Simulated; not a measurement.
## Lattice dynamics of YbP (Fm-3m)

Wanted: phonon frequencies of YbP (Fm-3m) and what follows from them.

Calculated with an electronic-structure code; DFT PBEsol+U, scalar-relativistic, plane waves, PAW.

## Step 1: The starting structure

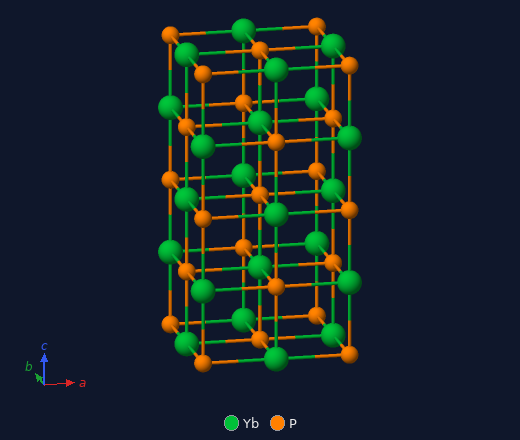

Start, viewed slightly off an axis; ytterbium green, phosphorus orange. 1×1×2 cells are drawn. This picture shows the conventional cell, with its axes. Some periodic images of atoms are drawn too.

Structure file:

```cif
data_structure
_symmetry_space_group_name_H-M 'Fm-3m'
_symmetry_Int_Tables_number 225
_cell_length_a 5.5515
_cell_length_b 5.5515
_cell_length_c 5.5515
_cell_angle_alpha 90.000
_cell_angle_beta 90.000
_cell_angle_gamma 90.000
_cell_volume 171.09
loop_
_atom_site_label
_atom_site_type_symbol
_atom_site_symmetry_multiplicity
_atom_site_Wyckoff_symbol
_atom_site_fract_x
_atom_site_fract_y
_atom_site_fract_z
_atom_site_occupancy
Yb1 Yb 4 b 0.50000 0.00000 0.00000 1
P1 P 4 a 0.00000 0.00000 0.00000 1
```

## Step 2: Relaxation

Harmonic phonons are second derivatives at a point where the forces vanish, and they are wanted at zero stress, so atoms and cell are relaxed first.

File input.yaml:

```yaml
crystal:
  lattice:
    - [0.0, 2.77575, 2.77575]
    - [2.77575, 0.0, 2.77575]
    - [2.77575, 2.77575, 0.0]
  atoms:
    - { symbol: Yb, position: [0.5, 0.5, 0.5] }
    - { symbol: P, position: [0.0, 0.0, 0.0] }
kpoints:
  mp_grid: { grid: [14, 14, 14] }
hamiltonian:
  xc: pbesol
  hubbard: { sites: [{ species: Yb, l: f, u_eff: 6.0 }] }
scf:
  occupations: { method: gaussian, width: 0.1 }
output:
  forces: true
  stress: true
  eigenvalues: true
relax:
  adjacent_minimum: "off"
  f_tol: 0.005
  max_steps: 80
  cell: { stress_tol: 0.05 }
```

Started as:

```sh
> dft run input.yaml --threads 8 --pin off --max-ram 14336MiB --backend cpu --events-out ev --progress --plain --runs-dir out
```

Numbers of over 12 decimals in the logs are rounded to 6 here.

The program printed:

```text
Yb: projections on atomic orbitals take those of the free atom [Kr 4d10] 4f14 5s2 5p6 5d0 6s2, of charge +0.00 (hamiltonian.pseudopotentials.projection_atoms); the dataset's partial waves leave at most 1.5e-4 of an orbital's norm unspanned inside its sphere
P: projections on atomic orbitals take those of the free atom [Ne] 3s2 3p3, of charge +0.00 (hamiltonian.pseudopotentials.projection_atoms); the dataset's partial waves leave at most 1.0e-7 of an orbital's norm unspanned inside its sphere
Engine: dft, x86_64-unknown-linux-gnu
Pseudopotentials: kind: paw
Pseudopotential: Yb, paw, valence charge 24, recommended cutoff 420 eV (normal), Yb.paw
Pseudopotential: P, paw, valence charge 5, recommended cutoff 420 eV (normal), P.paw
Functional definition: PBEsol
  exchange = pbesol_x
  correlation = pbesol_c
Crystal: 2 atoms, lattice volume = 42.773 Å³
Basis set: ecut = 420 eV, 869 PW (Γ), exchange–correlation on 54×54×54 points (8 copies of the dense FFT grid, shifted against one another)
Bands: 19, of which v1, the nominal top of the filled ones, is band 15 counted from 1 (14 counted from 0)
Symmetry: 48 space group operations
Space group: Fm-3m (ITA 225), of the structure as read, at distance tolerance 3.5e-5 Å
k-points: 104 of 2744
Non-local potential: Yb, projectors of the file, l = 0: 3, l = 1: 2, l = 2: 2, l = 3: 3
Non-local potential: P, projectors of the file, l = 0: 2, l = 1: 2, l = 2: 2
PAW form: soft (Blöchl's): semilocal exchange-correlation on the pseudo side does not see the compensation charge
PAW frozen core: Yb, regenerated for the run's functional, and the local potential with it (the file was generated under x = pbe(κ = 0.804, μ = 0.219515), c = pbe(β = 0.066725))
PAW frozen core: P, regenerated for the run's functional, and the local potential with it (the file was generated under x = pbe(κ = 0.804, μ = 0.219515), c = pbe(β = 0.066725))
PAW one-centre angular grid: Yb, 590 points (default); XC on 64 Gauss nodes
PAW one-centre angular grid: P, 110 points (default); XC on 64 Gauss nodes
Initial density: superposition of atomic densities (chi_scale 0.1, normalization cell)
Initial wavefunctions: pseudopotential atomic-orbital guess
Functional: x = pbesol(κ = 0.804, μ = 0.123457), c = pbesol(β = 0.046)
iter 1 solved again at ethr=1.84e-3 eV; its pass at ethr=3.10e-3 eV (dr2=5.35e-1 eV) is discarded
SCF iter   1: F=—  HF=-14418.086628 eV  |F-HF|=—  |Δ(HF+E_count)|=         —  Δρ=3.04e-2  dr2=5.41e-1  ethr=1.84e-3  ⟨swp⟩=1.0  Hψ=12532  notcnv=0
preconditioner: auto → Kerker (q_TF=auto, 2.557 Å⁻¹)  [metal: Δε(μ)=0.006 eV  Ē_g=11.347 eV  σ=0.100 eV  W_gap=0.04  n_scr=14 (ndim 8)  ℏωp=29.5 eV  f_vac=0.000  D(μ)=2.15/eV (n_scr^D=14)]
SCF iter   2: F=—  HF=-14418.136330 eV  |F-HF|=—  |Δ(HF+E_count)|=   4.97e-2  Δρ=3.62e-2  dr2=4.60e-1  ethr=1.84e-3  ⟨swp⟩=3.2  Hψ=3999  notcnv=0
SCF iter   3: F=—  HF=-14418.022003 eV  |F-HF|=—  |Δ(HF+E_count)|=   1.14e-1  Δρ=1.36e-2  dr2=1.04e-1  ethr=1.59e-3  ⟨swp⟩=2.7  Hψ=4229  notcnv=0  defer=17
SCF iter   4: F=—  HF=-14418.016194 eV  |F-HF|=—  |Δ(HF+E_count)|=   5.81e-3  Δρ=7.07e-3  dr2=2.38e-2  ethr=3.60e-4  ⟨swp⟩=2.3  Hψ=3130  notcnv=0  defer=19
SCF iter   5: F=—  HF=-14418.015675 eV  |F-HF|=—  |Δ(HF+E_count)|=   5.19e-4  Δρ=3.61e-3  dr2=6.23e-3  ethr=8.22e-5  ⟨swp⟩=1.9  Hψ=2792  notcnv=0  defer=19
SCF iter   6: F=—  HF=-14418.015363 eV  |F-HF|=—  |Δ(HF+E_count)|=   3.12e-4  Δρ=3.20e-3  dr2=3.32e-3  ethr=2.15e-5  ⟨swp⟩=2.4  Hψ=3650  notcnv=0  defer=19
SCF iter   7: F=—  HF=-14418.015360 eV  |F-HF|=—  |Δ(HF+E_count)|=   2.76e-6  Δρ=1.85e-3  dr2=1.23e-3  ethr=1.14e-5  ⟨swp⟩=1.0  Hψ=2522  notcnv=0  defer=19
SCF iter   8: F=—  HF=-14418.015185 eV  |F-HF|=—  |Δ(HF+E_count)|=   1.75e-4  Δρ=1.07e-4  dr2=3.92e-6  ethr=4.25e-6  ⟨swp⟩=2.2  Hψ=3292  notcnv=0  defer=19
SCF iter   9: F=—  HF=-14418.015181 eV  |F-HF|=—  |Δ(HF+E_count)|=   4.04e-6  Δρ=6.43e-5  dr2=1.75e-6  ethr=1.35e-8  ⟨swp⟩=2.8  Hψ=3955  notcnv=0  defer=19
SCF iter  10: F=-14418.015181 eV  HF=-14418.015181 eV  |F-HF|=2.12e-9  |Δ(HF+E_count)|=   1.91e-7  Δρ=4.20e-6  dr2=8.20e-9  ethr=3.45e-10  ⟨swp⟩=7.2  Hψ=12344  notcnv=0
SCF 1 converged in 10 iterations: F = -14418.015181 eV  dr2 = 8.20e-9
  greatest PAW one-centre occupation: 0.997 electrons in one spin orbital (limit 2), on the Yb atom at site 0 (counted from 0), in its partial waves of l = 0
relax step   1: F+E_penalty+E_count = -14418.01518054 eV  Δ(F+E_penalty+E_count) = +0.000e0 eV  max|allowed force component| = 2.653e-28 eV/Å  Δτ_max = 0.0000 Å  P = +1.972 GPa  Ω = 42.773 Å³  (10 SCF iters, dr2 threshold 1.00e-7 eV, accepted)
Crystal: 2 atoms, lattice volume = 44.755 Å³
Basis set: ecut = 420 eV, 893 PW (Γ), exchange–correlation on 54×54×54 points (8 copies of the dense FFT grid, shifted against one another)
Initial density: handed on by an earlier stage of this run
Initial wavefunctions: those handed on with the density
iter 1 solved again at ethr=8.27e-5 eV; its pass at ethr=3.10e-3 eV (dr2=2.40e-2 eV) is discarded
SCF iter   1: F=—  HF=-14418.024687 eV  |F-HF|=—  |Δ(HF+E_count)|=         —  Δρ=8.50e-3  dr2=2.58e-2  ethr=8.27e-5  ⟨swp⟩=1.4  Hψ=14017  notcnv=0
preconditioner: auto → Kerker (q_TF=auto, 2.538 Å⁻¹)  [metal: Δε(μ)=0.024 eV  Ē_g=11.437 eV  σ=0.100 eV  W_gap=0.13  n_scr=14 (ndim 8)  ℏωp=28.8 eV  f_vac=0.000  D(μ)=2.02/eV (n_scr^D=14)]
SCF iter   2: F=—  HF=-14418.040689 eV  |F-HF|=—  |Δ(HF+E_count)|=   1.60e-2  Δρ=1.54e-2  dr2=9.55e-2  ethr=8.27e-5  ⟨swp⟩=3.0  Hψ=5027  notcnv=0  recentre
SCF iter   3: F=—  HF=-14418.020820 eV  |F-HF|=—  |Δ(HF+E_count)|=   1.99e-2  Δρ=2.73e-3  dr2=2.48e-3  ethr=8.27e-5  ⟨swp⟩=3.2  Hψ=5446  notcnv=0  defer=6
SCF iter   4: F=—  HF=-14418.020458 eV  |F-HF|=—  |Δ(HF+E_count)|=   3.61e-4  Δρ=1.60e-3  dr2=8.93e-4  ethr=8.56e-6  ⟨swp⟩=2.8  Hψ=3831  notcnv=0  defer=6
SCF iter   5: F=—  HF=-14418.020418 eV  |F-HF|=—  |Δ(HF+E_count)|=   4.08e-5  Δρ=9.15e-4  dr2=3.08e-4  ethr=3.08e-6  ⟨swp⟩=2.2  Hψ=2905  notcnv=0  defer=6
SCF iter   6: F=—  HF=-14418.020396 eV  |F-HF|=—  |Δ(HF+E_count)|=   2.16e-5  Δρ=1.83e-4  dr2=1.32e-5  ethr=1.06e-6  ⟨swp⟩=1.8  Hψ=3005  notcnv=0  defer=6
SCF iter   7: F=—  HF=-14418.020395 eV  |F-HF|=—  |Δ(HF+E_count)|=   1.04e-6  Δρ=2.65e-5  dr2=3.76e-7  ethr=4.55e-8  ⟨swp⟩=2.1  Hψ=3272  notcnv=0  defer=6
SCF iter   8: F=-14418.020395 eV  HF=-14418.020395 eV  |F-HF|=8.77e-10  |Δ(HF+E_count)|=   8.61e-9  Δρ=3.21e-6  dr2=3.77e-9  ethr=6.90e-10  ⟨swp⟩=8.5  Hψ=12328  notcnv=0
SCF 2 converged in 8 iterations: F = -14418.020395 eV  dr2 = 3.77e-9
  greatest PAW one-centre occupation: 0.996 electrons in one spin orbital (limit 2), on the Yb atom at site 0 (counted from 0), in its partial waves of l = 0
relax step   2: F+E_penalty+E_count = -14418.02039499 eV  Δ(F+E_penalty+E_count) = -5.214e-3 eV  max|allowed force component| = 2.570e-29 eV/Å  Δτ_max = 0.0000 Å  P = -0.930 GPa  Ω = 44.755 Å³  energy of the carried Pulay correction = -5.357e-4 eV  (8 SCF iters, dr2 threshold 2.00e-7 eV, accepted)
Crystal: 2 atoms, lattice volume = 44.100 Å³
iter 1 solved again at ethr=9.90e-6 eV; its pass at ethr=3.10e-3 eV (dr2=2.87e-3 eV) is discarded
SCF iter   1: F=—  HF=-14418.023001 eV  |F-HF|=—  |Δ(HF+E_count)|=         —  Δρ=2.79e-3  dr2=2.74e-3  ethr=9.90e-6  ⟨swp⟩=2.4  Hψ=12624  notcnv=0
preconditioner: auto → Kerker (q_TF=auto, 2.544 Å⁻¹)  [metal: Δε(μ)=0.005 eV  Ē_g=11.377 eV  σ=0.100 eV  W_gap=0.03  n_scr=14 (ndim 8)  ℏωp=29.1 eV  f_vac=0.000  D(μ)=2.03/eV (n_scr^D=14)]
SCF iter   2: F=—  HF=-14418.024689 eV  |F-HF|=—  |Δ(HF+E_count)|=   1.69e-3  Δρ=4.61e-3  dr2=8.32e-3  ethr=9.44e-6  ⟨swp⟩=3.1  Hψ=4062  notcnv=0  recentre
SCF iter   3: F=—  HF=-14418.022614 eV  |F-HF|=—  |Δ(HF+E_count)|=   2.08e-3  Δρ=6.86e-4  dr2=1.48e-4  ethr=9.44e-6  ⟨swp⟩=3.4  Hψ=4452  notcnv=0
SCF iter   4: F=—  HF=-14418.022583 eV  |F-HF|=—  |Δ(HF+E_count)|=   3.04e-5  Δρ=9.39e-5  dr2=2.79e-6  ethr=5.11e-7  ⟨swp⟩=2.6  Hψ=3734  notcnv=0
SCF iter   5: F=—  HF=-14418.022586 eV  |F-HF|=—  |Δ(HF+E_count)|=   3.04e-6  Δρ=9.36e-5  dr2=3.91e-6  ethr=9.61e-9  ⟨swp⟩=2.2  Hψ=3456  notcnv=0
SCF iter   6: F=—  HF=-14418.022586 eV  |F-HF|=—  |Δ(HF+E_count)|=   1.51e-7  Δρ=1.82e-5  dr2=1.47e-7  ethr=6.90e-10  ⟨swp⟩=6.9  Hψ=13635  notcnv=0
SCF iter   7: F=-14418.022586 eV  HF=-14418.022586 eV  |F-HF|=1.78e-9  |Δ(HF+E_count)|=   5.68e-8  Δρ=4.99e-6  dr2=1.11e-8  ethr=5.07e-10  ⟨swp⟩=5.3  Hψ=8335  notcnv=0
SCF 3 converged in 7 iterations: F = -14418.022586 eV  dr2 = 1.11e-8
relax step   3: F+E_penalty+E_count = -14418.02258632 eV  Δ(F+E_penalty+E_count) = -2.191e-3 eV  max|allowed force component| = 1.899e-29 eV/Å  Δτ_max = 0.0000 Å  P = -0.043 GPa  Ω = 44.100 Å³  energy of the carried Pulay correction = -3.614e-4 eV  (7 SCF iters, dr2 threshold 2.00e-7 eV, accepted)
Initial wavefunctions: pseudopotential atomic-orbital guess (no wavefunctions were taken with the density)
iter 1 solved again at ethr=1.58e-7 eV; its pass at ethr=3.10e-3 eV (dr2=4.59e-5 eV) is discarded
SCF iter   1: F=—  HF=-14418.022992 eV  |F-HF|=—  |Δ(HF+E_count)|=         —  Δρ=3.57e-5  dr2=8.71e-8  ethr=1.58e-7  ⟨swp⟩=4.2  Hψ=17241  notcnv=0
preconditioner: auto → Kerker (q_TF=auto, 2.544 Å⁻¹)  [metal: Δε(μ)=0.008 eV  Ē_g=11.399 eV  σ=0.100 eV  W_gap=0.05  n_scr=14 (ndim 8)  ℏωp=29.1 eV  f_vac=0.000  D(μ)=2.02/eV (n_scr^D=14)]
SCF iter   2: F=—  HF=-14418.022993 eV  |F-HF|=—  |Δ(HF+E_count)|=   9.15e-7  Δρ=1.12e-4  dr2=4.94e-6  ethr=3.00e-10  ⟨swp⟩=3.0  Hψ=4936  notcnv=0
SCF iter   3: F=—  HF=-14418.022992 eV  |F-HF|=—  |Δ(HF+E_count)|=   4.96e-7  Δρ=2.23e-5  dr2=8.37e-8  ethr=3.00e-10  ⟨swp⟩=3.0  Hψ=4362  notcnv=0
SCF iter   4: F=—  HF=-14418.022992 eV  |F-HF|=—  |Δ(HF+E_count)|=   1.56e-7  Δρ=7.18e-6  dr2=1.10e-8  ethr=2.89e-10  ⟨swp⟩=2.0  Hψ=3501  notcnv=0
SCF iter   5: F=—  HF=-14418.022992 eV  |F-HF|=—  |Δ(HF+E_count)|=   8.01e-9  Δρ=3.07e-6  dr2=2.30e-9  ethr=3.78e-11  ⟨swp⟩=2.0  Hψ=3465  notcnv=0
SCF iter   6: F=—  HF=-14418.022992 eV  |F-HF|=—  |Δ(HF+E_count)|=  3.64e-12  Δρ=3.53e-7  dr2=8.28e-11  ethr=7.93e-12  ⟨swp⟩=2.2  Hψ=3128  notcnv=0
SCF iter   7: F=-14418.022992 eV  HF=-14418.022992 eV  |F-HF|=3.64e-12  |Δ(HF+E_count)|=  7.28e-12  Δρ=1.39e-7  dr2=9.04e-12  ethr=1.00e-12  ⟨swp⟩=6.8  Hψ=12776  notcnv=0
SCF 4 converged in 7 iterations: F = -14418.022992 eV  dr2 = 9.04e-12
relax step   4: F+E_penalty+E_count = -14418.02299214 eV  Δ(F+E_penalty+E_count) = -4.058e-4 eV  max|allowed force component| = 1.685e-29 eV/Å  Δτ_max = 0.0000 Å  P = -0.034 GPa  Ω = 44.100 Å³  stress off target by 3.41e-2 GPa  SCF on the basis re-selected at this cell (its energy is not comparable with the rows above)  (7 SCF iters)
basis re-selected at this cell: Δ(F+E_penalty+E_count) = -4.058e-4 eV, ΔP = +0.009 GPa vs the last step (what re-selecting the basis moved, of the pressure what is left beyond the Pulay correction that the steps carried, after the strain that the cell walked since its last selection, with what the two solves' SCF thresholds leave and, on support functions, any second-order correction that the steps lacked; it is no m [...]
SCF converged after 7 iterations
Free energy (F): -14418.022992 eV
Harris-Foulkes:  -14418.022992 eV  (|F-HF|=3.64e-12)
Internal energy: -14418.012891 eV  (E = F + TS)
E sigma→0 (E₀):  -14418.017942 eV
Entropy (-TS):   -0.010101 eV (-5.050 meV/atom)
Fermi energy:    10.429987 eV
--- Per-component energies (eV) ---
  E_band       = 33.638073
  E_kinetic    = 430.137741
  E_local      = -6311.215759  (includes V_loc(G=0)·N_el)
  E_nonlocal   = 586.280622
  E_hartree    = 2763.545615
  E_xc         = -225.220709
  E_vxc        = -266.318528  (∫ρ·V_xc dr)
  E_hubbard    = 0.639812  (on-site DFT+U / exact-exchange correction)
  E_vhub       = -40.066342  (the Hubbard potential's part of the band-sum identity)
  E_paw        = -7790.160098  (= ΣΔE_a)
  E_vpaw       = 107.729374  (= ΣTr[D̂ρ^β])
  E_aug_tail   = 0.000005  (compensation charges beyond the density's cutoff)
  E_ewald      = -3873.195411
  E_core_change = 1.175290  (= ΣΔE_core)
  E_smearing   = -0.010101  (= −TS)
  E_closure    = 0.000000  (closes the sum)
  Σ components = -14418.022992   (vs F -14418.022992, Δ=0.00e0)
--- Forces (eV/Å), atoms counted from 1 ---
  atom   1  Yb     0.00000000     0.00000000     0.00000000
  atom   2  P     -0.00000000     0.00000000     0.00000000
  max |Σ_I F_I| component: 3.36e-29 eV/Å
--- Stress (GPa, compression-positive) ---
       -0.034073      -0.000000      -0.000000
       -0.000000      -0.034073      -0.000000
       -0.000000      -0.000000      -0.034073
  P = ⅓ Tr σ = -0.0341 GPa (-0.341 kbar)
--- Band table (eV; the first three rows and the last of 104) ---
  k-point 0: bands = [... 11 lower, 9.3794, 12.0347, 12.0347, 12.0347, 13.8358, 13.8358, 13.8358, 14.8303]
  k-point 1: bands = [... 11 lower, 9.3796, 11.5881, 11.7936, 11.7936, 13.9739, 13.9739, 13.9829, 15.1300]
  k-point 2: bands = [... 11 lower, 9.3801, 10.7594, 11.2971, 11.2971, 14.1410, 14.2993, 14.2993, 15.8834]
  k-point 103: bands = [... 11 lower, 9.4018, 9.4328, 9.5173, 9.7549, 14.5658, 15.8289, 15.9316, 18.2540]
Occupation matrices written to <dir>
--- Relaxed structure (3 steps of the walk, 3 accepted, 1 SCFs on fresh bases) ---
  F+E_penalty+E_count = -14418.02299214 eV   max|allowed force component| = 1.685e-29 eV/Å   (the final SCF, on the basis selected at the relaxed cell)
  cell:  # Å, volume = 44.1001 Å³
    - [0, 2.804163, 2.804163]
    - [2.804163, 0, 2.804163]
    - [2.804163, 2.804163, 0]
  atoms:
    - { symbol: Yb, position: [0.5, 0.5, 0.5] }
    - { symbol: P, position: [0, 0, 0] }
```

Run time: 2.7 s. Hardware: 8 threads of Intel Xeon 6975P-C (Granite Rapids), shared host; peak memory 0.59 GiB.

Step by step:

```
step  energy less that of the first step (eV)  largest force component (eV/Å)  pressure (GPa)  volume (Å³)
   1                                   0.0000                          0.0000            1.97        42.77
   2                                  -0.0052                          0.0000           -0.93        44.76
   3                                  -0.0074                          0.0000           -0.04        44.10
  4*                                  -0.0078                          0.0000           -0.03        44.10
```

Relaxation steps marked * repeat the geometry before them on a plane-wave basis chosen anew for their cell, so energy and pressure can jump there.

Forces are held to the 48 operations that the run works with; a distortion that breaks them can't arise in this run.

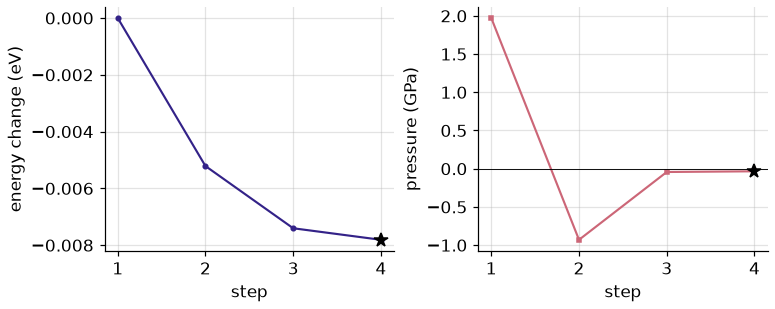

Energy and pressure along the relaxation. Stars mark steps on a basis chosen anew.

```
conventional cell, symmetrised  before  after  change
                         a (Å)   5.551  5.608  +1.0 %
                         b (Å)   5.551  5.608  +1.0 %
                         c (Å)   5.551  5.608  +1.0 %
              volume (Å³/atom)   21.39  22.05  +3.1 %
```

The relaxed structure:

```cif
data_structure
_symmetry_space_group_name_H-M 'P 1'
_symmetry_Int_Tables_number 1
_cell_length_a 3.9657
_cell_length_b 3.9657
_cell_length_c 3.9657
_cell_angle_alpha 60.000
_cell_angle_beta 60.000
_cell_angle_gamma 60.000
_cell_volume 44.10
loop_
_atom_site_label
_atom_site_type_symbol
_atom_site_fract_x
_atom_site_fract_y
_atom_site_fract_z
_atom_site_occupancy
Yb1 Yb 0.50000 0.50000 0.50000 1
P2 P 0.00000 0.00000 0.00000 1
```

Numbers from this step:

```
pressure          : -0.03407 GPa
volume per atom   : 22.05 Å³
gap on the k-mesh : 0 eV
```

In this step the volume went from 21.39 to 22.05 Å³/atom.

## Step 3: Tight relaxation

Phonons need a cell at rest on their own settings, so the relaxation is repeated with tight tolerances on forces and stress, using the mesh and the filling of the phonon run that follows.

input.yaml, the sections that differ from step 2:

```yaml
crystal:
  lattice:
    - [0.0, 2.8041625178, 2.8041625178]
    - [2.8041625178, 0.0, 2.8041625178]
    - [2.8041625178, 2.8041625178, 0.0]
  atoms:
    - { symbol: Yb, position: [0.5, 0.5, 0.5] }
    - { symbol: P, position: [0.0, 0.0, 0.0] }
kpoints:
  mp_grid: { grid: [16, 16, 16] }
scf:
  occupations: { method: methfessel_paxton, width: 0.2 }
relax:
  adjacent_minimum: "off"
  f_tol: 0.001
  max_steps: 60
  cell: { stress_tol: 0.01 }
# hamiltonian, output: as in step 2
```

The program printed:

```text
[...]
Crystal: 2 atoms, lattice volume = 44.100 Å³
Basis set: ecut = 420 eV, 869 PW (Γ), exchange–correlation on 54×54×54 points (8 copies of the dense FFT grid, shifted against one another)
Bands: 19, of which v1, the nominal top of the filled ones, is band 15 counted from 1 (14 counted from 0)
Symmetry: 48 space group operations
[...]
k-points: 145 of 4096
[...]
k-point 144: bands = [... 11 lower, 9.4514, 9.4514, 9.4589, 9.7377, 15.2609, 15.2609, 15.8607, 18.3256]
Occupation matrices written to <dir>
--- Relaxed structure (3 steps of the walk, 3 accepted, 1 SCFs on fresh bases) ---
[...]
cell:  # Å, volume = 44.0454 Å³
    - [0, 2.803002, 2.803002]
    - [2.803002, 0, 2.803002]
    - [2.803002, 2.803002, 0]
  atoms:
    - { symbol: Yb, position: [0.500000, 0.500000, 0.500000] }
    - { symbol: P, position: [0, 0, 0] }
[key lines of the parts left out:]
SCF converged after 6 iterations
Free energy (F): -14418.019401 eV
Fermi energy:    10.445654 eV
P = ⅓ Tr σ = -0.0005 GPa (-0.005 kbar)
```

Elapsed: 3.4 s, on 8 threads; peak memory 0.64 GiB; 22 s of CPU time.

Little changed from the start: no atom moved by 0.005 Å and no cell edge by 0.1 %.

This step gave:

```yaml
pressure: -4.83e-4 GPa
volume_per_atom: 22.02 Å³
```

The forces vanish by symmetry and the pressure is 0.000 GPa, within the tolerances set. The cell now holds 22.02 Å³/atom.

(Continued in part 2 of 2.)

[Logs are printed without paths, hosts, clocks, repeated set-up lines and the standing remarks that a program may print on its own settings, such as how far it seeks lower states.]

[Hosts, paths, dates, database ids (printed as entryN), source tags and the programs' standing remarks are cut or masked in the printed files.]
